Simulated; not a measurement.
# CH₆N₂Si: single points with varied inputs, part 2 of 2

Gaussian basis; the settings change from run to run. The steps go on from the part before.

## Step 7: BLYP/6-31++G**

Options: coordinates scaled by 0.92, D4 dispersion.

Contents of in.yaml:

```yaml
crystal:
  periodic: [false, false, false]
  atoms:
    - {symbol: N, position_ang: [-0.274763, 0.333107, -1.647197]}
    - {symbol: C, position_ang: [-0.857603, -0.154201, -0.758452]}
    - {symbol: Si, position_ang: [-0.096646, -0.271385, 0.805398]}
    - {symbol: N, position_ang: [1.365103, 0.311467, 0.890466]}
    - {symbol: H, position_ang: [-0.786870, 0.338548, -2.436535]}
    - {symbol: H, position_ang: [-1.799901, -0.514801, -0.872628]}
    - {symbol: H, position_ang: [-0.068540, -1.600234, 1.132360]}
    - {symbol: H, position_ang: [-0.897035, 0.400664, 1.689186]}
    - {symbol: H, position_ang: [2.026955, -0.119971, 0.402880]}
    - {symbol: H, position_ang: [1.465750, 1.229612, 0.797373]}
basis:
  gaussian: {orbitals: "6-31++G**"}
hamiltonian: {xc: {name: BLYP}, dispersion: d4}
output: {forces: true}
```

On the command line:

```
$ dft run in.yaml --threads 2 --pin off --events-out ev --progress --plain --max-ram 4352MiB
```

What it wrote, shortened:

```text
Functional definition: BLYP
  name "BLYP"
  cite "Becke, Phys. Rev. A 38, 3098 (1988) doi:10.1103/PhysRevA.38.3098"
  cite "Lee, Yang & Parr, Phys. Rev. B 37, 785 (1988) doi:10.1103/PhysRevB.37.785"
[...]
1199 factors; their error is unknown
[...]
mean field -11987.71588668 eV, -440.5404332698 hartree, gradient 6.4e-5 eV, S^2 0.000000; 0 other end points of the search recorded, 0 dependent functions left out
[...]
reference -11987.71632269 eV, -440.5404492928 hartree; 20, 20 occupied and 96, 96 virtual orbitals, 1199 factors
Total energy: -11988.15139185 eV, -440.5564377895 hartree
Atom 0 at    -0.274763     0.333107    -1.647197 Å, force     7.993869     4.831011    -5.466561 eV/Å
Atom 1 at    -0.857603    -0.154201    -0.758452 Å, force    -3.691054    -3.238738     6.200948 eV/Å
Atom 2 at    -0.096646    -0.271385     0.805398 Å, force    -2.629806    -1.450630     1.275962 eV/Å
Atom 3 at     1.365103     0.311467     0.890466 Å, force     1.595840    -0.238595     3.090697 eV/Å
Atom 4 at    -0.786870     0.338548    -2.436535 Å, force    -2.287939     0.292296    -4.506858 eV/Å
Atom 5 at    -1.799901    -0.514801    -0.872628 Å, force    -3.902895    -1.506188    -0.417274 eV/Å
Atom 6 at    -0.068540    -1.600234     1.132360 Å, force    -0.025000    -2.969559     0.759434 eV/Å
Atom 7 at    -0.897035     0.400664     1.689186 Å, force    -1.844412     1.432407     1.983524 eV/Å
Atom 8 at     2.026955    -0.119971     0.402880 Å, force     4.018881    -2.481435    -2.600486 eV/Å
Atom 9 at     1.465750     1.229612     0.797373 Å, force     0.772516     5.329430    -0.319386 eV/Å
Dipole moment:    -0.169566    -0.003079    -0.230119 e Å
```

It took 2.3 s on 2 threads of Arm Neoverse V2, shared host.

Largest force 10.822 eV/Å, dipole 1.37 D.

## Step 8: r2SCAN50/def2-TZVP

Options: a grid of angular degree 47, D3(BJ) dispersion.

Contents of in.yaml:

```yaml
crystal:
  periodic: [false, false, false]
  atoms:
    - {symbol: N, position_ang: [-0.298655, 0.362073, -1.790432]}
    - {symbol: C, position_ang: [-0.932177, -0.167610, -0.824404]}
    - {symbol: Si, position_ang: [-0.105050, -0.294984, 0.875433]}
    - {symbol: N, position_ang: [1.483808, 0.338551, 0.967898]}
    - {symbol: H, position_ang: [-0.855294, 0.367987, -2.648408]}
    - {symbol: H, position_ang: [-1.956414, -0.559567, -0.948509]}
    - {symbol: H, position_ang: [-0.074500, -1.739385, 1.230827]}
    - {symbol: H, position_ang: [-0.975038, 0.435504, 1.836071]}
    - {symbol: H, position_ang: [2.203212, -0.130403, 0.437913]}
    - {symbol: H, position_ang: [1.593206, 1.336535, 0.866710]}
basis:
  gaussian: {orbitals: def2-TZVP, final_grid: {core_spheres: 20, valence_spheres: 16, degree: 47}}
hamiltonian: {xc: {name: r2SCAN50}, dispersion: d3bj}
```

Same command.

What it wrote, shortened:

```text
Warning: the engine holds no damping parameters fitted to this dispersion correction and functional, so the run takes those fitted to r2scan50 beside the three-body term, which d3bj leaves out (hamiltonian.dispersion, under Limitations)
Functional definition: r2SCAN50
  name "r2SCAN50"
  cite "Bursch, Neugebauer, Ehlert & Grimme, J. Chem. Phys. 156, 134105 (2022) doi:10.1063/5.0086040"
  cite "Furness, Kaplan, Ning, Perdew & Sun, J. Phys. Chem. Lett. 11, 8208 (2020) doi:10.1021/acs.jpclett.0c02405"
  cite "Furness, Kaplan, Ning, Perdew & Sun, J. Phys. Chem. Lett. 11, 9248 (2020) doi:10.1021/acs.jpclett.0c03077"
  parent r2scan
[...]
1101 factors; their error is unknown
[...]
mean field -11989.85733881 eV, -440.6191301839 hartree, gradient 1.6e-5 eV, S^2 0.000000; 0 other end points of the search recorded, 0 dependent functions left out
reference -11989.85734595 eV, -440.6191304464 hartree; 20, 20 occupied and 146, 146 virtual orbitals, 1101 factors
Total energy: -11989.92622446 eV, -440.6216616851 hartree
```

Wall time 5 s (2 threads of Arm Neoverse V2, shared host).

## Step 9: RPBE/cc-pVDZ

This run has charge +1, multiplicity 2, D3(BJ) dispersion.

Changes to in.yaml since step 8:

```diff
@@ -14,3 +14,6 @@
 basis:
-  gaussian: {orbitals: def2-TZVP, final_grid: {core_spheres: 20, valence_spheres: 16, degree: 47}}
-hamiltonian: {xc: {name: r2SCAN50}, dispersion: d3bj}
+  gaussian: {orbitals: cc-pVDZ}
+total_charge: 1
+magnetization: {spin_polarized: true, initial_magnetization: 1}
+hamiltonian: {xc: {name: RPBE}, dispersion: d3bj}
+output: {forces: true}
```

Same command.

What it wrote, shortened:

```text
Functional definition: RPBE
  name "RPBE"
  cite "Hammer, Hansen & Nørskov, Phys. Rev. B 59, 7413 (1999) doi:10.1103/PhysRevB.59.7413"
  cite "Perdew, Burke & Ernzerhof, Phys. Rev. Lett. 77, 3865 (1996) doi:10.1103/PhysRevLett.77.3865"
[...]
1162 factors; their error is unknown
[...]
mean field -11982.98808717 eV, -440.3666898423 hartree, gradient 4.6e-5 eV, S^2 0.752688; 2 other end points of the search recorded, 0 dependent functions left out
[...]
reference -11982.98812054 eV, -440.3666910687 hartree; 20, 19 occupied and 70, 71 virtual orbitals, 1162 factors
Total energy: -11984.07008028 eV, -440.4064523559 hartree
Atom 0 at    -0.298655     0.362073    -1.790432 Å, force    -1.279036    -0.868512     1.215160 eV/Å
Atom 1 at    -0.932177    -0.167610    -0.824404 Å, force     1.358883     1.094273    -1.931409 eV/Å
Atom 2 at    -0.105050    -0.294984     0.875433 Å, force    -0.873600    -0.921008     2.054987 eV/Å
Atom 3 at     1.483808     0.338551     0.967898 Å, force     0.114787     0.125403    -0.296829 eV/Å
Atom 4 at    -0.855294     0.367987    -2.648408 Å, force     0.134619     0.375781    -1.150252 eV/Å
Atom 5 at    -1.956414    -0.559567    -0.948509 Å, force    -0.483101    -0.299410     0.361374 eV/Å
Atom 6 at    -0.074500    -1.739385     1.230827 Å, force     0.064723    -0.303507    -0.209903 eV/Å
Atom 7 at    -0.975038     0.435504     1.836071 Å, force    -0.190729     0.312431    -0.036864 eV/Å
Atom 8 at     2.203212    -0.130403     0.437913 Å, force     0.883491    -0.493379    -0.215523 eV/Å
Atom 9 at     1.593206     1.336535     0.866710 Å, force     0.269964     0.977927     0.209259 eV/Å
Dipole moment:    -0.114158     0.054250    -0.361297 e Å
```

It took 4.7 s on 2 threads of Arm Neoverse V2, shared host.

Largest force 2.603 eV/Å, ⟨S²⟩ 0.753.

## Step 10: HF/def2-mTZVPP

Changes to in.yaml since step 9:

```diff
@@ -14,6 +14,4 @@
 basis:
-  gaussian: {orbitals: cc-pVDZ}
-total_charge: 1
-magnetization: {spin_polarized: true, initial_magnetization: 1}
-hamiltonian: {xc: {name: RPBE}, dispersion: d3bj}
+  gaussian: {orbitals: def2-mTZVPP}
+hamiltonian: {xc: {name: HF}}
 output: {forces: true}
```

Same command.

What it wrote, shortened:

```text
Functional definition: HF
  name "HF"
  cite "Fock, Z. Phys. 61, 126 (1930) doi:10.1007/BF01340294"
  parent pbe
[...]
1148 factors; integrals over basis functions are off by at most 1.4e-3 eV
[...]
mean field -11952.69118583 eV, -439.2532992540 hartree, gradient 2.1e-5 eV, S^2 0.000000; 0 other end points of the search recorded, 0 dependent functions left out
[...]
reference -11952.69118583 eV, -439.2532992540 hartree; 20, 20 occupied and 104, 104 virtual orbitals, 1148 factors
Total energy: -11952.69118583 eV, -439.2532992540 hartree
Atom 0 at    -0.298655     0.362073    -1.790432 Å, force    -1.069280    -0.464357     0.088045 eV/Å
Atom 1 at    -0.932177    -0.167610    -0.824404 Å, force     0.175090     0.286133    -0.781910 eV/Å
Atom 2 at    -0.105050    -0.294984     0.875433 Å, force    -0.067659    -0.143331     0.399855 eV/Å
Atom 3 at     1.483808     0.338551     0.967898 Å, force     0.379330     0.255535    -0.337946 eV/Å
Atom 4 at    -0.855294     0.367987    -2.648408 Å, force     0.421252     0.005076     0.606457 eV/Å
Atom 5 at    -1.956414    -0.559567    -0.948509 Å, force     0.423864     0.200409    -0.077104 eV/Å
Atom 6 at    -0.074500    -1.739385     1.230827 Å, force    -0.003605     0.222832    -0.059929 eV/Å
Atom 7 at    -0.975038     0.435504     1.836071 Å, force     0.133837    -0.108640    -0.153317 eV/Å
Atom 8 at     2.203212    -0.130403     0.437913 Å, force    -0.374056     0.299997     0.283826 eV/Å
Atom 9 at     1.593206     1.336535     0.866710 Å, force    -0.018774    -0.553653     0.032025 eV/Å
Dipole moment:    -0.210798    -0.044878    -0.142131 e Å
```

Wall time 1.3 s (2 threads of Arm Neoverse V2, shared host).

Largest force 1.169 eV/Å, dipole 1.24 D.

## Step 11: All runs side by side

```csv
level,charge,multiplicity,geometry,functions,energy (eV),time
HSE06/pcseg-2,1,2,relaxed,208,-11976.578,8 s
r2SCANh/pcseg-2,0,1,relaxed,208,-11990.947,25 s
PBEsol/ANO-RCC-VTZP,0,1,relaxed,208,-11972.857,12 s
revPBE/def2-TZVPP,1,2,shaken,219,-11980.028,8.5 s
PBE-QIDH/cc-pVTZ,0,1,relaxed,208,-11983.046,28 s
BLYP/6-31++G**,0,1,scaled,116,-11988.151,2.3 s
r2SCAN50/def2-TZVP,0,1,relaxed,166,-11989.926,5 s
RPBE/cc-pVDZ,1,2,relaxed,90,-11984.070,4.7 s
HF/def2-mTZVPP,0,1,relaxed,124,-11952.691,1.3 s
```

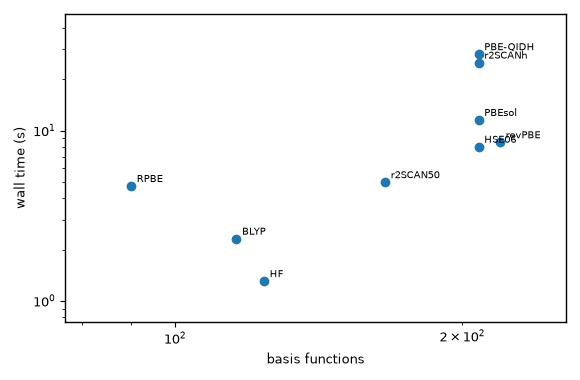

Wall time against the number of basis functions (shared host).

## Step 12: What came out

This closing draws on all 2 parts.

| quantity | value |
| --- | --- |
| runs | 9 |
| quickest | HF/def2-mTZVPP, 1.3 s |
| slowest | PBE-QIDH/cc-pVTZ, 28 s |
| spread of total energies, same state and geometry | 38.3 eV |
| dipole, same state and geometry | 1.01 to 1.24 D |

**Reading.** Run time spans a factor of 22, from HF/def2-mTZVPP to PBE-QIDH/cc-pVTZ. The jobs differ in tasks and options as well as level. Total energies at one charge and spin differ by 38 eV between levels, so only differences within one level mean anything. Some of these runs are scalar-relativistic and others not, which shifts the totals of all-electron atoms past neon by eV; core potentials, where a basis has them, take the core out of the total altogether. At the PBE0-D4/def2-TZVP geometry and in the same state, runs without warnings or point charges leave forces up to 1.17 eV/Å (HF/def2-mTZVPP), against 10.8 eV/Å where the atoms were moved. At that geometry and state the dipole changes by 23 % between the lowest and highest value.
